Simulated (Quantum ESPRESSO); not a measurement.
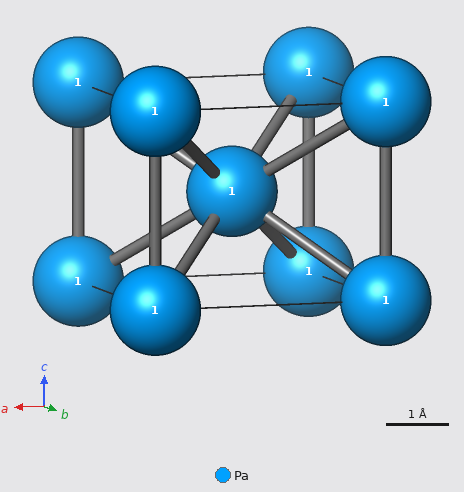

**Figure 1.** The structure as given in the input (ball-and-stick view of the cell 2 times as large as that of the calculation, set on its symmetry axes, seen at an oblique angle; atoms are numbered from 1 in the order of the input).

## Pa: relaxation of cell and atoms (part 1 of 3)

The run: relaxation of cell and atoms of Pa (I4/mmm, 1 atom in the cell). Method and program: Kohn-Sham DFT of a periodic cell, rev-vdW-DF2, unnamed-code NC SR PBE actinides with PseudoDojo, no spin polarisation (Quantum ESPRESSO 7.5).

The structure derives from an entry of the Crystallography Open Database.

What the program printed:
```
This program is part of the open-source Quantum ESPRESSO suite
     for quantum simulation of materials; please cite
         "P. Giannozzi et al., J. Phys.:Condens. Matter 21 395502 (2009);
         "P. Giannozzi et al., J. Phys.:Condens. Matter 29 465901 (2017);
         "P. Giannozzi et al., J. Chem. Phys. 152 154105 (2020);
          URL
     in publications or presentations arising from this work. More details at

     IMPORTANT: XC functional enforced from input :
     Exchange-correlation= VDW-DF2-B86R
                           (   1   4  26   0   2   0   0)
     Any further DFT definition will be discarded
     Please, verify this is what you really want

     Message from routine setup:
     using ibrav=0 with symmetry is DISCOURAGED, use correct ibrav instead

     K-points division:     npool     =       2
     Subspace diagonalization in iterative solution of the eigenvalue problem:
     a serial algorithm will be used

     G-vector sticks info
     --------------------
     sticks:   dense  smooth     PW     G-vecs:    dense   smooth      PW
     Sum         843     843    253                16917    16917    2877

     Using Slab Decomposition

     bravais-lattice index     =            0
     lattice parameter (alat)  =       6.0719  a.u.
     unit-cell volume          =     168.3150 (a.u.)^3
     number of atoms/cell      =            1
     number of atomic types    =            1
     number of electrons       =        23.00
     number of Kohn-Sham states=           18
     kinetic-energy cutoff     =      82.0000  Ry
     charge density cutoff     =     328.0000  Ry
     scf convergence threshold =      2.0E-10
     mixing beta               =       0.5000
     number of iterations used =            8  plain     mixing
     energy convergence thresh.=      1.0E-05
     force convergence thresh. =      4.0E-04
     press convergence thresh. =      3.0E-01
     Exchange-correlation= VDW-DF2-B86R
                           (   1   4  26   0   2   0   0)
     nstep                     =           40

     celldm(1)=   6.071868  celldm(2)=   0.000000  celldm(3)=   0.000000
     celldm(4)=   0.000000  celldm(5)=   0.000000  celldm(6)=   0.000000

     crystal axes: (cart. coord. in units of alat)
               a(1) = (  -0.610782   0.610782   0.503876 )
               a(2) = (   0.610782  -0.610782   0.503876 )
               a(3) = (   0.610782   0.610782  -0.503876 )

     reciprocal axes: (cart. coord. in units 2 pi/alat)
               b(1) = ( -0.000000  0.818623  0.992308 )
               b(2) = (  0.818623 -0.000000  0.992308 )
               b(3) = (  0.818623  0.818623  0.000000 )

     PseudoPot. # 1 for Pa read from file:
     Pa.upf
     Pseudo is Norm-conserving + core correction, Zval = 23.0
     Generated using ONCVPSP code by D. R. Hamann
     Using radial grid of 1658 points,  8 beta functions with:
                l(1) =   0
                l(2) =   0
                l(3) =   1
                l(4) =   1
                l(5) =   2
                l(6) =   2
                l(7) =   3
                l(8) =   3

     atomic species   valence    mass     pseudopotential
     Pa               23.00   231.03590     Pa( 1.00)

     16 Sym. Ops., with inversion, found

   Cartesian axes

     site n.     atom                  positions (alat units)
         1        Pa     tau(   1) = (   0.0000000   0.0000000   0.0000000  )

     number of k points=   126  Fermi-Dirac smearing, width (Ry)=  0.0037

     Number of k-points >= 100: set verbosity='high' to print them.

     Dense  grid:    16917 G-vectors     FFT dimensions: (  36,  36,  36)

     Initial potential from superposition of free atoms

     starting charge      22.9938, renormalised to      23.0000

     %%%%%%%%%%%%%%%%%%%%%%%%%%%%%%%%%%%%%%%%%%%%%%%%%%%%%%%%%%%%%%%%%%%%%%%%
     %                                                                      %
     % You are using vdW-DF, which was implemented by the Thonhauser group. %
     % Please cite the following two papers that made this development      %
     % possible and the two reviews that describe the various versions:     %
     %                                                                      %
     %   T. Thonhauser et al., PRL 115, 136402 (2015).                      %
     %   T. Thonhauser et al., PRB 76, 125112 (2007).                       %
     %   K. Berland et al., Rep. Prog. Phys. 78, 066501 (2015).             %
     %   D.C. Langreth et al., J. Phys.: Condens. Matter 21, 084203 (2009). %
     %                                                                      %
     % If you are calculating stress with vdW-DF, please also cite:         %
     %                                                                      %
     %   R. Sabatini et al., J. Phys.: Condens. Matter 24, 424209 (2012).   %
     %                                                                      %
     %%%%%%%%%%%%%%%%%%%%%%%%%%%%%%%%%%%%%%%%%%%%%%%%%%%%%%%%%%%%%%%%%%%%%%%%

     %%%%%%%%%%%%%%%%%%%%%%%%%%%%%%%%%%%%%%%%%%%%%%%%%%%%%%%%%%%%%%%%%%%%%%%%
     %                                                                      %
     %  vdW-DF NEWS:                                                        %
     %                                                                      %
     %  * vdW-DF3 is now available. DOI: 10.1021/acs.jctc.0c00471           %
     %    use with input_dft = 'vdW-DF3-opt1' or 'vdW-DF3-opt2'             %
     %                                                                      %
     %  * Unscreened and range-separated hybrid vdW-DF-cx functionals       %
     %    DOI: 10.1063/1.4986522 and 10.1088/1361-648X/ac2ad2               %
     %    use with input_dft = 'vdW-DF-cx0'    and 'vdW-DF-ahcx'            %
     %  * Unscreened and range-separated hybrid vdW-DF2-b86r functionals    %
     %    DOI: 10.1063/1.4986522 and DOI: 10.1103/PhysRevX.12.041003        %
     %    use with input_dft = 'vdW-DF2-br0' and 'vdW-DF2-ahbr'             %
     %                                                                      %
     %%%%%%%%%%%%%%%%%%%%%%%%%%%%%%%%%%%%%%%%%%%%%%%%%%%%%%%%%%%%%%%%%%%%%%%%

     Starting wfcs are   22 randomized atomic wfcs

     Self-consistent Calculation

     iteration #  1     ecut=    82.00 Ry     beta= 0.50
     Davidson diagonalization with overlap
     ethr =  1.00E-02,  avg # of iterations =  2.0

     total energy              =    -386.60579411 Ry
     estimated scf accuracy    <       0.41447357 Ry

     iteration #  2     ecut=    82.00 Ry     beta= 0.50
     Davidson diagonalization with overlap
     ethr =  1.80E-03,  avg # of iterations =  2.9

     total energy              =    -386.71146096 Ry
     estimated scf accuracy    <       0.02180028 Ry

     iteration #  3     ecut=    82.00 Ry     beta= 0.50
     Davidson diagonalization with overlap
     ethr =  9.48E-05,  avg # of iterations =  4.7

     total energy              =    -386.71887062 Ry
     estimated scf accuracy    <       0.00064975 Ry

     iteration #  4     ecut=    82.00 Ry     beta= 0.50
     Davidson diagonalization with overlap
     c_bands:  2 eigenvalues not converged
     ethr =  2.82E-06,  avg # of iterations =  5.8

     total energy              =    -386.71901245 Ry
     estimated scf accuracy    <       0.00004631 Ry

     iteration #  5     ecut=    82.00 Ry     beta= 0.50
     Davidson diagonalization with overlap
     c_bands:  2 eigenvalues not converged
     ethr =  2.01E-07,  avg # of iterations =  3.0

     total energy              =    -386.71902070 Ry
     estimated scf accuracy    <       0.00000274 Ry

     iteration #  6     ecut=    82.00 Ry     beta= 0.50
     Davidson diagonalization with overlap
     ethr =  1.19E-08,  avg # of iterations =  3.5

     total energy              =    -386.71902120 Ry
     estimated scf accuracy    <       0.00000008 Ry

     iteration #  7     ecut=    82.00 Ry     beta= 0.50
     Davidson diagonalization with overlap
     ethr =  3.59E-10,  avg # of iterations =  4.1

     total energy              =    -386.71902124 Ry
     estimated scf accuracy    <       0.00000001 Ry

     iteration #  8     ecut=    82.00 Ry     beta= 0.50
     Davidson diagonalization with overlap
     ethr =  4.73E-11,  avg # of iterations =  3.3

     total energy              =    -386.71902124 Ry
     estimated scf accuracy    <          1.8E-09 Ry

     iteration #  9     ecut=    82.00 Ry     beta= 0.50
     Davidson diagonalization with overlap
     ethr =  7.90E-12,  avg # of iterations =  3.5

     End of self-consistent calculation

     Number of k-points >= 100: set verbosity='high' to print the bands.

     the Fermi energy is    24.2929 ev

!    total energy              =    -386.71902124 Ry
     estimated scf accuracy    <          1.4E-10 Ry
     smearing contrib. (-TS)   =      -0.00148915 Ry
     internal energy E=F+TS    =    -386.71753209 Ry

     The total energy is F=E-TS. E is the sum of the following terms:
     one-electron contribution =    -139.30477918 Ry
     hartree contribution      =      70.65806087 Ry
     xc contribution           =     -41.74086108 Ry
     ewald contribution        =    -276.32995269 Ry

     convergence has been achieved in   9 iterations

     Forces acting on atoms (cartesian axes, Ry/au):

     atom    1 type  1   force =     0.00000000    0.00000000    0.00000000

     Total force =     0.000000     Total SCF correction =     0.000000

     Computing stress (Cartesian axis) and pressure

          total   stress  (Ry/bohr**3)                   (kbar)     P=      -30.12
  -0.00013745   0.00000000   0.00000000          -20.22        0.00        0.00
   0.00000000  -0.00013745   0.00000000            0.00      -20.22        0.00
   0.00000000   0.00000000  -0.00033931            0.00        0.00      -49.91

     BFGS Geometry Optimization
     Energy error            =      6.5E-04 Ry
     Gradient error          =      0.0E+00 Ry/Bohr
     Cell gradient error     =      5.0E+01 kbar

     number of scf cycles    =   1
     number of bfgs steps    =   0

     enthalpy           new  =    -386.7190212389 Ry

     new trust radius        =       0.0220104111 bohr
     new conv_thr            =       0.0000000002 Ry

     new unit-cell volume =    165.74227 a.u.^3 (    24.56047 Ang^3 )
     density =     15.62039 g/cm^3

CELL_PARAMETERS (angstrom)
  -1.955756481   1.955756481   1.605266424
   1.955756481  -1.955756481   1.605266424
   1.955756481   1.955756481  -1.605266424

ATOMIC_POSITIONS (crystal)
Pa               0.0000000000        0.0000000000        0.0000000000

     NEW-OLD atomic charge density approx. for the potential
     New effective cutoffs (rho, wfc):  332.37   83.41

     Self-consistent Calculation

     iteration #  1     ecut=    82.00 Ry     beta= 0.50
     Davidson diagonalization with overlap
     ethr =  1.00E-06,  avg # of iterations =  5.5

     Threshold (ethr) on eigenvalues was too large:
     Diagonalizing with lowered threshold

     Davidson diagonalization with overlap
     ethr =  6.39E-08,  avg # of iterations =  3.1

     total energy              =    -386.71952004 Ry
     estimated scf accuracy    <       0.00001353 Ry

     iteration #  2     ecut=    82.00 Ry     beta= 0.50
     Davidson diagonalization with overlap
     ethr =  5.88E-08,  avg # of iterations =  2.3

     total energy              =    -386.71952140 Ry
     estimated scf accuracy    <       0.00000274 Ry

     iteration #  3     ecut=    82.00 Ry     beta= 0.50
     Davidson diagonalization with overlap
     ethr =  1.19E-08,  avg # of iterations =  1.9

     total energy              =    -386.71952160 Ry
     estimated scf accuracy    <       0.00000039 Ry

     iteration #  4     ecut=    82.00 Ry     beta= 0.50
     Davidson diagonalization with overlap
     ethr =  1.72E-09,  avg # of iterations =  2.4

     total energy              =    -386.71952163 Ry
     estimated scf accuracy    <          9.2E-09 Ry

     iteration #  5     ecut=    82.00 Ry     beta= 0.50
     Davidson diagonalization with overlap
     ethr =  3.98E-11,  avg # of iterations =  5.1

     total energy              =    -386.71952164 Ry
     estimated scf accuracy    <          1.8E-09 Ry

     iteration #  6     ecut=    82.00 Ry     beta= 0.50
     Davidson diagonalization with overlap
     ethr =  7.68E-12,  avg # of iterations =  3.5

     End of self-consistent calculation

     Number of k-points >= 100: set verbosity='high' to print the bands.

     the Fermi energy is    24.6862 ev

!    total energy              =    -386.71952164 Ry
     estimated scf accuracy    <          1.9E-10 Ry
     smearing contrib. (-TS)   =      -0.00149078 Ry
     internal energy E=F+TS    =    -386.71803087 Ry

     The total energy is F=E-TS. E is the sum of the following terms:
     one-electron contribution =    -137.21413593 Ry
     hartree contribution      =      69.98234643 Ry
     xc contribution           =     -41.76361685 Ry
     ewald contribution        =    -277.72262452 Ry

     convergence has been achieved in   6 iterations

     Forces acting on atoms (cartesian axes, Ry/au):

     atom    1 type  1   force =     0.00000000    0.00000000    0.00000000

     Total force =     0.000000     Total SCF correction =     0.000000

     Computing stress (Cartesian axis) and pressure

          total   stress  (Ry/bohr**3)                   (kbar)     P=      -15.39
  -0.00005310  -0.00000000  -0.00000000           -7.81       -0.00       -0.00
  -0.00000000  -0.00005310  -0.00000000           -0.00       -7.81       -0.00
  -0.00000000  -0.00000000  -0.00020759           -0.00       -0.00      -30.54

     Energy error            =      5.0E-04 Ry
     Gradient error          =      0.0E+00 Ry/Bohr
     Cell gradient error     =      3.1E+01 kbar

     number of scf cycles    =   2
     number of bfgs steps    =   1

     enthalpy           old  =    -386.7190212389 Ry
     enthalpy           new  =    -386.7195216409 Ry

     CASE: enthalpy          _new < enthalpy          _old

     new trust radius        =       0.0242312498 bohr
     new conv_thr            =            2.0E-12 Ry

     new unit-cell volume =    163.38541 a.u.^3 (    24.21122 Ang^3 )
     density =     15.84572 g/cm^3

CELL_PARAMETERS (angstrom)
  -1.951003257   1.951003257   1.590159491
   1.951003257  -1.951003257   1.590159491
   1.951003257   1.951003257  -1.590159491

ATOMIC_POSITIONS (crystal)
Pa               0.0000000000        0.0000000000        0.0000000000

     NEW-OLD atomic charge density approx. for the potential
     New effective cutoffs (rho, wfc):  337.89   85.00

     Self-consistent Calculation

     iteration #  1     ecut=    82.00 Ry     beta= 0.50
     Davidson diagonalization with overlap
     ethr =  1.00E-06,  avg # of iterations =  6.0

     Threshold (ethr) on eigenvalues was too large:
     Diagonalizing with lowered threshold

     Davidson diagonalization with overlap
     ethr =  7.12E-08,  avg # of iterations =  2.8
```

The rev-vdW-DF2 cell relaxation behind this needed 2.5 min of wall time on 2 MPI ranks of Intel Xeon 6975P-C (Granite Rapids). Command: `OMP_NUM_THREADS=1 mpirun -n 2 pw.x -nk 2 -in pw.in > pw.out`. The host was shared with other jobs, which can slow a run.
